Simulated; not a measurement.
Molecular dynamics of CH2AlClOS (part 1 of 3)

- system: CH2AlClOS, SMILES S[CH]1[O][Al]1[Cl]
- method: RKS r2SCAN/def2-SVP

The geometry comes from this level: PBE0-D4/def2-TZVP. Figures and captions count atoms from 1; the log counts them from 0 in places.

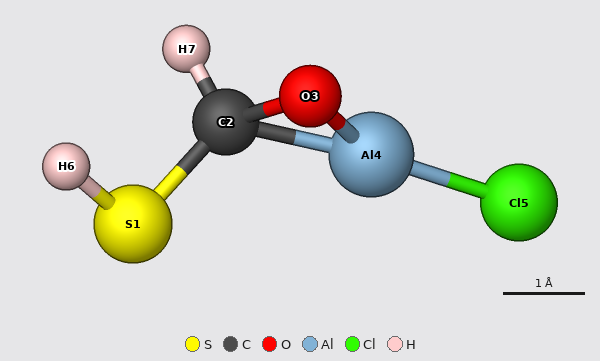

**Figure 1.** The starting structure (ball-and-stick view, seen at a tilt; atoms are numbered from 1 in the order of the input). Sticks mark near contacts.

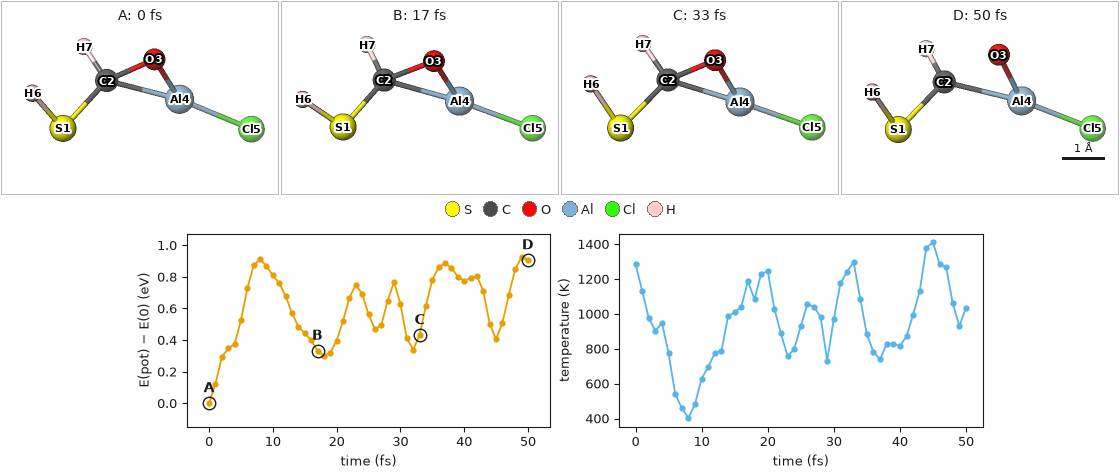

**Figure 2.** Frames of the molecular dynamics (ball-and-stick, seen at a tilt) above the curves, on which the letters mark them. The trajectory kept here has 51 frames over 50 fs. The temperature starts at 1286 K, ranges from 403 to 1411 K and averages 1029 K over the second half. The potential energy ends 0.905 eV above its first value. After an unweighted best fit of the last frame on the first, the root-mean-square displacement is 0.19 Å, and H7 has moved furthest (0.31 Å).

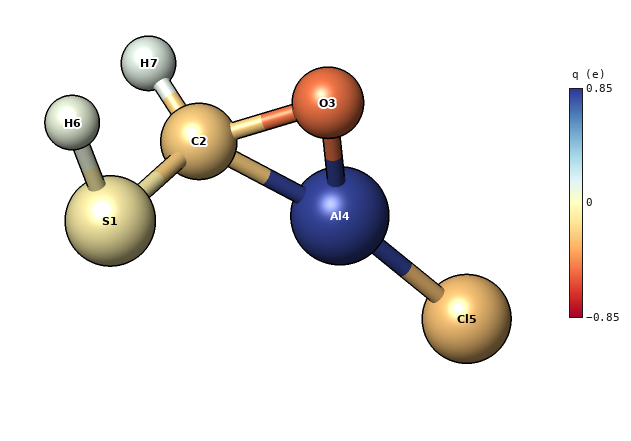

**Figure 3.** Mulliken charges, as the colour of each atom (ball-and-stick view, seen at a tilt; atoms are numbered from 1 in the order of the input). By element: S −0.08, C −0.22, O −0.48, Al +0.81, Cl −0.25 and H +0.10 to +0.13 e.

These pictures come from the run below.

## Input
```yaml
crystal:
  periodic: [false, false, false]
  atoms:
    - {symbol: S, position_ang: [-1.055422, 0.125788, 1.522911]}
    - {symbol: C, position_ang: [0.300779, 0.144841, 0.394313]}
    - {symbol: O, position_ang: [0.476445, -1.068282, -0.470327]}
    - {symbol: Al, position_ang: [0.009731, 0.219711, -1.460221]}
    - {symbol: Cl, position_ang: [-0.397615, 0.728541, -3.414524]}
    - {symbol: H, position_ang: [-0.510951, -0.626020, 2.502187]}
    - {symbol: H, position_ang: [1.238333, 0.407422, 0.879860]}
basis:
  gaussian: {orbitals: def2-SVP}
hamiltonian: {xc: {name: r2SCAN}}
md: {timestep: 1 fs, n_steps: 50, ensemble: nvt_langevin, temperature: 1500, initial_velocities: maxwell_boltzmann, friction: 0.01, seed: 192}
```

Run as:
```bash
dft run in.yaml --threads 2 --pin off --events-out ev --progress --plain --max-ram 4352MiB
```

## Output
```
Functional definition: r2SCAN
  name "r2SCAN"
  cite "Furness, Kaplan, Ning, Perdew & Sun, J. Phys. Chem. Lett. 11, 8208 (2020) doi:10.1021/acs.jpclett.0c02405"
  cite "Furness, Kaplan, Ning, Perdew & Sun, J. Phys. Chem. Lett. 11, 9248 (2020) doi:10.1021/acs.jpclett.0c03077"
  parent r2scan
  parameter k0 = 0.174
  parameter k1 = 0.065
  parameter a1 = 4.9479
  exchange = r2scan_x(k0 = k0, k1 = k1, a1 = a1)
  correlation = r2scan_c
1010 factors; their error is unknown
mean field evaluation 1: about -33048.9491 eV, gradient 6.0e1 eV
mean field evaluation 2: about -32943.3419 eV, gradient 1.9e2 eV
mean field evaluation 4: about -33055.7876 eV, gradient 2.5e1 eV
mean field evaluation 8: about -33057.0564 eV, gradient 9.3e-2 eV
mean field evaluation 16: about -33056.9950 eV, gradient 2.0e-5 eV
mean field -33056.99498121 eV, -1214.8221587237 hartree, gradient 2.1e-5 eV, S^2 0.000000; 0 other end points of the search recorded, 0 dependent functions left out
the calculation of the forces begins
reference -33056.99499211 eV, -1214.8221591239 hartree; 31, 31 occupied and 61, 61 virtual orbitals, 1010 factors
md step     0: t =     0.00 fs  T =  1285.7 K  F+E_penalty+E_count = -33056.99498121 eV  E_kin = 1.163340 eV  (29 SCF iters)
these checks for a lower state are left out or cut short: starts, cluster_reference, orbital_swaps, neighbouring_geometries, increment
1010 factors; their error is unknown
mean field -33056.87093651 eV, -1214.8176001649 hartree, gradient 2.4e-5 eV, S^2 0.000000; 0 other end points of the search recorded, 0 dependent functions left out
the calculation of the forces begins
reference -33056.87094740 eV, -1214.8176005652 hartree; 31, 31 occupied and 61, 61 virtual orbitals, 1010 factors
md step     1: t =     1.00 fs  T =  1132.4 K  F+E_penalty+E_count = -33056.87093651 eV  E_kin = 1.024595 eV  (31 SCF iters)
[... from here on the SCF iterations and repeated set-up lines of each step are left out, up to the last step ...]
md step     2: t =     2.00 fs  T =   975.3 K  F+E_penalty+E_count = -33056.70232315 eV  E_kin = 0.882470 eV  (31 SCF iters)
md step     3: t =     3.00 fs  T =   903.8 K  F+E_penalty+E_count = -33056.64804725 eV  E_kin = 0.817816 eV  (31 SCF iters)
md step     4: t =     4.00 fs  T =   947.6 K  F+E_penalty+E_count = -33056.61957523 eV  E_kin = 0.857385 eV  (31 SCF iters)
md step     5: t =     5.00 fs  T =   773.7 K  F+E_penalty+E_count = -33056.46991443 eV  E_kin = 0.700044 eV  (32 SCF iters)
md step     6: t =     6.00 fs  T =   540.8 K  F+E_penalty+E_count = -33056.26672516 eV  E_kin = 0.489364 eV  (31 SCF iters)
md step     7: t =     7.00 fs  T =   459.8 K  F+E_penalty+E_count = -33056.12092322 eV  E_kin = 0.416042 eV  (32 SCF iters)
md step     8: t =     8.00 fs  T =   403.3 K  F+E_penalty+E_count = -33056.08301875 eV  E_kin = 0.364894 eV  (32 SCF iters)
md step     9: t =     9.00 fs  T =   484.3 K  F+E_penalty+E_count = -33056.12767297 eV  E_kin = 0.438163 eV  (32 SCF iters)
md step    10: t =    10.00 fs  T =   628.6 K  F+E_penalty+E_count = -33056.18512097 eV  E_kin = 0.568775 eV  (32 SCF iters)
md step    11: t =    11.00 fs  T =   696.8 K  F+E_penalty+E_count = -33056.23465161 eV  E_kin = 0.630519 eV  (31 SCF iters)
md step    12: t =    12.00 fs  T =   776.5 K  F+E_penalty+E_count = -33056.31535253 eV  E_kin = 0.702609 eV  (31 SCF iters)
md step    13: t =    13.00 fs  T =   788.3 K  F+E_penalty+E_count = -33056.42502198 eV  E_kin = 0.713276 eV  (31 SCF iters)
md step    14: t =    14.00 fs  T =   985.9 K  F+E_penalty+E_count = -33056.50909598 eV  E_kin = 0.892026 eV  (31 SCF iters)
md step    15: t =    15.00 fs  T =  1008.2 K  F+E_penalty+E_count = -33056.55048359 eV  E_kin = 0.912274 eV  (32 SCF iters)
md step    16: t =    16.00 fs  T =  1042.3 K  F+E_penalty+E_count = -33056.59737045 eV  E_kin = 0.943051 eV  (32 SCF iters)
md step    17: t =    17.00 fs  T =  1187.0 K  F+E_penalty+E_count = -33056.66269583 eV  E_kin = 1.074065 eV  (33 SCF iters)
md step    18: t =    18.00 fs  T =  1084.2 K  F+E_penalty+E_count = -33056.69426021 eV  E_kin = 0.980966 eV  (29 SCF iters)
md step    19: t =    19.00 fs  T =  1229.3 K  F+E_penalty+E_count = -33056.67394500 eV  E_kin = 1.112278 eV  (33 SCF iters)
md step    20: t =    20.00 fs  T =  1245.2 K  F+E_penalty+E_count = -33056.59800315 eV  E_kin = 1.126661 eV  (33 SCF iters)
md step    21: t =    21.00 fs  T =  1030.0 K  F+E_penalty+E_count = -33056.47455796 eV  E_kin = 0.932000 eV  (33 SCF iters)
md step    22: t =    22.00 fs  T =   887.7 K  F+E_penalty+E_count = -33056.32743113 eV  E_kin = 0.803197 eV  (33 SCF iters)
md step    23: t =    23.00 fs  T =   758.4 K  F+E_penalty+E_count = -33056.24451319 eV  E_kin = 0.686247 eV  (32 SCF iters)
md step    24: t =    24.00 fs  T =   796.8 K  F+E_penalty+E_count = -33056.30189973 eV  E_kin = 0.720957 eV  (31 SCF iters)
md step    25: t =    25.00 fs  T =   928.7 K  F+E_penalty+E_count = -33056.43160408 eV  E_kin = 0.840340 eV  (33 SCF iters)
md step    26: t =    26.00 fs  T =  1058.1 K  F+E_penalty+E_count = -33056.52501478 eV  E_kin = 0.957379 eV  (33 SCF iters)
md step    27: t =    27.00 fs  T =  1039.6 K  F+E_penalty+E_count = -33056.50125112 eV  E_kin = 0.940689 eV  (32 SCF iters)
md step    28: t =    28.00 fs  T =   983.2 K  F+E_penalty+E_count = -33056.34571165 eV  E_kin = 0.889655 eV  (32 SCF iters)
md step    29: t =    29.00 fs  T =   731.7 K  F+E_penalty+E_count = -33056.22677236 eV  E_kin = 0.662076 eV  (32 SCF iters)
md step    30: t =    30.00 fs  T =   970.9 K  F+E_penalty+E_count = -33056.36581631 eV  E_kin = 0.878469 eV  (31 SCF iters)
md step    31: t =    31.00 fs  T =  1174.8 K  F+E_penalty+E_count = -33056.58224693 eV  E_kin = 1.063022 eV  (32 SCF iters)
md step    32: t =    32.00 fs  T =  1242.4 K  F+E_penalty+E_count = -33056.65589520 eV  E_kin = 1.124117 eV  (31 SCF iters)
md step    33: t =    33.00 fs  T =  1296.5 K  F+E_penalty+E_count = -33056.56446511 eV  E_kin = 1.173112 eV  (33 SCF iters)
md step    34: t =    34.00 fs  T =  1087.1 K  F+E_penalty+E_count = -33056.37815628 eV  E_kin = 0.983646 eV  (33 SCF iters)
md step    35: t =    35.00 fs  T =   882.9 K  F+E_penalty+E_count = -33056.21458245 eV  E_kin = 0.798889 eV  (32 SCF iters)
md step    36: t =    36.00 fs  T =   782.3 K  F+E_penalty+E_count = -33056.13308256 eV  E_kin = 0.707863 eV  (30 SCF iters)
md step    37: t =    37.00 fs  T =   738.8 K  F+E_penalty+E_count = -33056.10932612 eV  E_kin = 0.668465 eV  (30 SCF iters)
md step    38: t =    38.00 fs  T =   830.1 K  F+E_penalty+E_count = -33056.13781617 eV  E_kin = 0.751126 eV  (31 SCF iters)
md step    39: t =    39.00 fs  T =   825.5 K  F+E_penalty+E_count = -33056.19456172 eV  E_kin = 0.746971 eV  (31 SCF iters)
md step    40: t =    40.00 fs  T =   816.9 K  F+E_penalty+E_count = -33056.21992509 eV  E_kin = 0.739163 eV  (30 SCF iters)
md step    41: t =    41.00 fs  T =   870.8 K  F+E_penalty+E_count = -33056.20001853 eV  E_kin = 0.787894 eV  (31 SCF iters)
md step    42: t =    42.00 fs  T =   994.9 K  F+E_penalty+E_count = -33056.18958293 eV  E_kin = 0.900241 eV  (30 SCF iters)
md step    43: t =    43.00 fs  T =  1131.8 K  F+E_penalty+E_count = -33056.28518048 eV  E_kin = 1.024090 eV  (31 SCF iters)
md step    44: t =    44.00 fs  T =  1379.9 K  F+E_penalty+E_count = -33056.49107621 eV  E_kin = 1.248574 eV  (32 SCF iters)
md step    45: t =    45.00 fs  T =  1410.7 K  F+E_penalty+E_count = -33056.58958837 eV  E_kin = 1.276434 eV  (32 SCF iters)
md step    46: t =    46.00 fs  T =  1286.5 K  F+E_penalty+E_count = -33056.48612727 eV  E_kin = 1.164027 eV  (33 SCF iters)
md step    47: t =    47.00 fs  T =  1266.7 K  F+E_penalty+E_count = -33056.30797950 eV  E_kin = 1.146139 eV  (33 SCF iters)
md step    48: t =    48.00 fs  T =  1060.2 K  F+E_penalty+E_count = -33056.14746579 eV  E_kin = 0.959261 eV  (33 SCF iters)
md step    49: t =    49.00 fs  T =   929.9 K  F+E_penalty+E_count = -33056.06858162 eV  E_kin = 0.841357 eV  (33 SCF iters)
these checks for a lower state are left out or cut short: starts, cluster_reference, orbital_swaps, neighbouring_geometries, increment
1010 factors; their error is unknown
mean field -33056.09026928 eV, -1214.7889111734 hartree, gradient 7.3e-6 eV, S^2 0.000000; 0 other end points of the search recorded, 0 dependent functions left out
the calculation of the forces begins
reference -33056.09028036 eV, -1214.7889115806 hartree; 31, 31 occupied and 61, 61 virtual orbitals, 1010 factors
1010 factors; their error is unknown
mean field evaluation 416: about -33056.1513 eV, gradient 4.5e-2 eV
mean field -33056.09026928 eV, -1214.7889111734 hartree, gradient 7.7e-6 eV, S^2 0.000000; 1 other end points of the search recorded, 0 dependent functions left out
the calculation of the forces begins
reference -33056.09028036 eV, -1214.7889115806 hartree; 31, 31 occupied and 61, 61 virtual orbitals, 1010 factors
md step    50: t =    50.00 fs  T =  1033.7 K  F+E_penalty+E_count = -33056.09026928 eV  E_kin = 0.935329 eV  (31 SCF iters)
Total energy: -33056.09028036 eV, -1214.7889115806 hartree
Atom 0 at    -0.886964     0.080869     1.769609 Å, force     2.383272    -1.598863     0.447130 eV/Å
Atom 1 at     0.374803     0.363467     0.482085 Å, force     0.781542     0.490343    -1.105422 eV/Å
Atom 2 at     0.870375    -0.971251    -0.485288 Å, force    -1.035054     2.254692     0.583049 eV/Å
Atom 3 at    -0.047492     0.185652    -1.432616 Å, force     0.886940    -0.961577     2.010999 eV/Å
Atom 4 at    -0.595740     0.578003    -3.369450 Å, force    -0.189783     0.107969    -0.397232 eV/Å
Atom 5 at    -0.144911    -0.846335     2.731192 Å, force    -1.124723     1.765163    -1.650352 eV/Å
Atom 6 at     1.298966     1.099741     0.688166 Å, force    -1.702194    -2.057727     0.111828 eV/Å
Dipole moment:    -0.066667     0.307951    -0.153041 e Å
```

## Trajectory as extended XYZ (Å, eV, eV/Å), 51 frames, from step=0 to step=50
```
7
Properties=species:S:1:pos:R:3:forces:R:3 step=0 time_fs=0.0 energy=-33056.99498 temperature=1285.7
S    -1.0554    0.1258    1.5229   -0.4065   0.1460   0.0602
C     0.3008    0.1448    0.3943   -0.0425   0.0911  -0.0495
O     0.4764   -1.0683   -0.4703    0.1803  -0.5770   0.1643
Al    0.0097    0.2197   -1.4602   -0.1604   0.3449  -0.3557
Cl   -0.3976    0.7285   -3.4145   -0.0444   0.0541  -0.2259
H    -0.5110   -0.6260    2.5022    0.1026  -0.1500   0.1952
H     1.2383    0.4074    0.8799    0.3708   0.0909   0.2114
7
Properties=species:S:1:pos:R:3:forces:R:3 step=1 time_fs=1.0 energy=-33056.87094 temperature=1132.4
S    -1.0468    0.1230    1.5232   -1.4106   0.9874  -0.8192
C     0.2962    0.1553    0.3937   -1.3379  -0.6476  -0.5240
O     0.4807   -1.0680   -0.4705    0.1234  -0.4939   0.0622
Al    0.0065    0.2215   -1.4534   -0.2154   0.3042  -0.6768
Cl   -0.4008    0.7253   -3.4188   -0.0135   0.0347  -0.0378
H    -0.5983   -0.5766    2.5354    0.8018  -0.8003   0.9469
H     1.1975    0.3772    0.8641    2.0523   0.6156   1.0487
7
Properties=species:S:1:pos:R:3:forces:R:3 step=2 time_fs=2.0 energy=-33056.70232 temperature=975.3
S    -1.0381    0.1201    1.5238   -2.1394   1.4362  -1.2624
C     0.2898    0.1650    0.3934   -1.9269  -1.1541  -0.6842
O     0.4845   -1.0699   -0.4690    0.0532  -0.3279  -0.0553
Al    0.0045    0.2238   -1.4467   -0.2556   0.2089  -0.9659
Cl   -0.4042    0.7221   -3.4235    0.0184   0.0156   0.1483
H    -0.6774   -0.5393    2.5790    1.1735  -1.0741   1.2926
H     1.1735    0.3566    0.8604    3.0768   0.8954   1.5270
7
Properties=species:S:1:pos:R:3:forces:R:3 step=3 time_fs=3.0 energy=-33056.64805 temperature=903.8
S    -1.0297    0.1166    1.5247   -2.5817   1.4297  -1.0602
C     0.2822    0.1736    0.3911   -0.8655  -1.2753   0.0519
O     0.4886   -1.0727   -0.4669   -0.0270  -0.1530  -0.1716
Al    0.0040    0.2259   -1.4402   -0.2977   0.1067  -1.2938
Cl   -0.4073    0.7183   -3.4277    0.0493  -0.0010   0.3190
H    -0.7418   -0.5091    2.6349    1.2684  -0.9234   1.0153
H     1.1803    0.3433    0.8716    2.4543   0.8164   1.1393
```

Time and hardware: the run behind this (7 atoms in its input) took 3.1 min on 2 threads of Arm Neoverse V1. The host was shared, and the program was a development build.
